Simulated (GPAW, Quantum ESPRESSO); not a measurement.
Consider AlHO2 (delta-AlOOH, Pmn2_1).

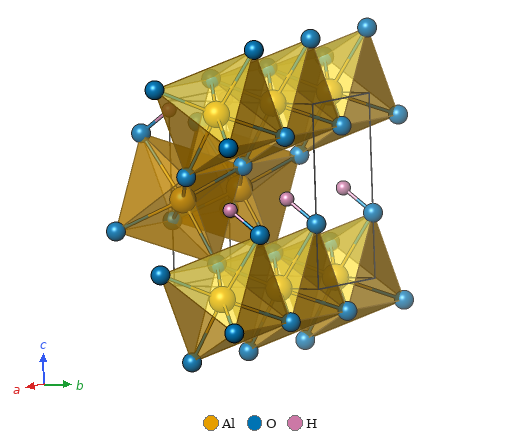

The structure (aluminium orange, oxygen blue, hydrogen pink). 2×1×1 cells are drawn. Some periodic images of atoms are drawn too.

```cif
data_structure
_symmetry_space_group_name_H-M 'P 1'
_symmetry_Int_Tables_number 1
_cell_length_a 2.8320
_cell_length_b 4.2242
_cell_length_c 4.7125
_cell_angle_alpha 90.000
_cell_angle_beta 90.000
_cell_angle_gamma 90.000
_cell_volume 56.38
loop_
_atom_site_label
_atom_site_type_symbol
_atom_site_fract_x
_atom_site_fract_y
_atom_site_fract_z
_atom_site_occupancy
Al1 Al 0.50000 0.27490 0.50000 1
Al2 Al 0.00000 0.72510 0.00000 1
O3 O 0.50000 0.99920 0.85300 1
O4 O 0.00000 0.00080 0.35300 1
O5 O 0.50000 0.49870 0.15600 1
O6 O 0.00000 0.50130 0.65600 1
H7 H 0.50000 0.19980 0.98340 1
H8 H 0.00000 0.80020 0.48340 1
```

Absorber: atom 3, with 1 H at 1.05 Å, 2 Al at 1.96 Å and 1 Al at 2.03 Å (distorted tetrahedral, site symmetry m). Method: Quantum ESPRESSO XSpectra, LDA, full core hole (charged cell), 16-atom cell with 5.1 Å between holes, 5×5×5 k points, dipole transitions, Lorentzian half width 0.3 eV up to 4 eV, rising linearly to 2.5 eV at 25 eV (counted from xe0, 2.6 eV below the zero used here).

Q: What does the O K edge look like?

Main maxima up to 24 eV above the zero (height): 3.9 eV (3.10) and 6.9 eV (2.09). A K edge sees empty p states on the absorber. The total-energy difference plus the lowest empty eigenvalue puts the zero at 538.08 eV. One term is added: -8.83 eV, since the hole is spin-paired here and a spin-polarised one costs that much less in the free atom (computed apart). The photon energy is then 529.25 eV. The functional and the charged cell's background leave an error in such absolute values: in the free atom LDA prices this hole 4.1 eV below PBE (computed apart), and PBE is itself good to a few eV.

The O K spectrum (energy from the lowest empty level; intensity scaled to a mean of 1 over the first 20 eV; the points at xe0, where the cut of filled states can leave a spike, are interpolated; polarised curves are means over the symmetry-equivalent atoms):

| E (eV) | isotropic | ε ∥ x | ε ∥ y | ε ∥ z |
| --- | --- | --- | --- | --- |
| -2.0 | 0.04 | 0.03 | 0.04 | 0.04 |
| -0.5 | 0.07 | 0.06 | 0.07 | 0.07 |
| 1.0 | 0.22 | 0.20 | 0.21 | 0.25 |
| 2.5 | 1.04 | 0.93 | 0.98 | 1.22 |
| 4.0 | 3.10 | 2.75 | 3.74 | 2.81 |
| 5.5 | 1.97 | 1.60 | 2.20 | 2.10 |
| 7.0 | 2.08 | 1.69 | 2.46 | 2.10 |
| 8.5 | 1.32 | 1.10 | 1.65 | 1.21 |
| 10.0 | 0.78 | 0.71 | 0.89 | 0.73 |
| 11.5 | 0.53 | 0.52 | 0.53 | 0.54 |
| 13.0 | 0.43 | 0.50 | 0.38 | 0.43 |
| 14.5 | 0.44 | 0.51 | 0.37 | 0.42 |
| 16.0 | 0.45 | 0.46 | 0.43 | 0.45 |
| 17.5 | 0.46 | 0.45 | 0.48 | 0.46 |
| 19.0 | 0.48 | 0.48 | 0.49 | 0.47 |
| 20.5 | 0.50 | 0.52 | 0.49 | 0.48 |
| 22.0 | 0.50 | 0.55 | 0.48 | 0.48 |
| 23.5 | 0.49 | 0.54 | 0.46 | 0.46 |
| 25.0 | 0.46 | 0.52 | 0.42 | 0.44 |
| 26.5 | 0.46 | 0.52 | 0.40 | 0.44 |
| 28.0 | 0.46 | 0.52 | 0.41 | 0.46 |
| 29.5 | 0.48 | 0.54 | 0.43 | 0.48 |
| 31.0 | 0.51 | 0.55 | 0.47 | 0.51 |

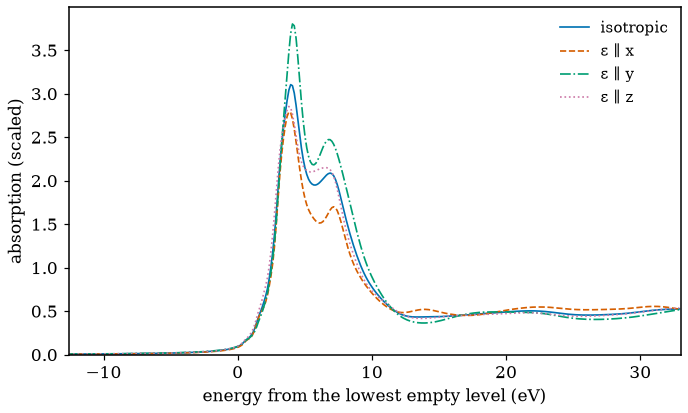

The O K edge.

The crystal has 2 inequivalent O sites and not all are shown here, while a measurement adds them all. The holes are only 5.1 Å apart, so the shape is probably not converged with cell size; no larger cell was run here. The structure is a published determination, not relaxed.

Run times and hardware (LDA, AlHO2, cutoff 50 Ry), on shared hosts:

| program | run | atoms | k-mesh | core hole | hardware | wall time |
| --- | --- | --- | --- | --- | --- | --- |
| Quantum ESPRESSO's pw.x | SCF | 8 | 9×6×6 | – | 4 MPI ranks of Arm Neoverse V2 | 27 s |
| Quantum ESPRESSO's pw.x | SCF | 16 | 4×4×4 | FCH | 4 MPI ranks of Arm Neoverse V2 | 50 s |
| Quantum ESPRESSO's xspectra.x | a stored spectrum broadened anew | 16 | 5×5×5 | FCH | 1 thread of Arm Neoverse V2 | 5.1 s |

Each time is that of one step. Some steps read the files of earlier runs, which need not all be listed here.

[Banner, clock and machine lines of the logs are left out without a mark of their own.]

[Logs are printed without paths, hosts, clocks, repeated set-up lines and the standing remarks that a program may print on its own settings, such as how far it seeks lower states.]

[Hosts, paths, dates, database ids (printed as entryN), source tags and the programs' standing remarks are cut or masked in the printed files.]

[Lists of maxima count a maximum above −3 eV only where it reaches 4 % of the highest in the window and stands out from its surroundings by 2 % of it (1.5 % where it reaches 55 %); shoulders and weaker maxima are passed over, and of the rest the first, up to two pre-edge ones and the few strongest are named.]

[This study's Quantum ESPRESSO runs used version 7.5.]
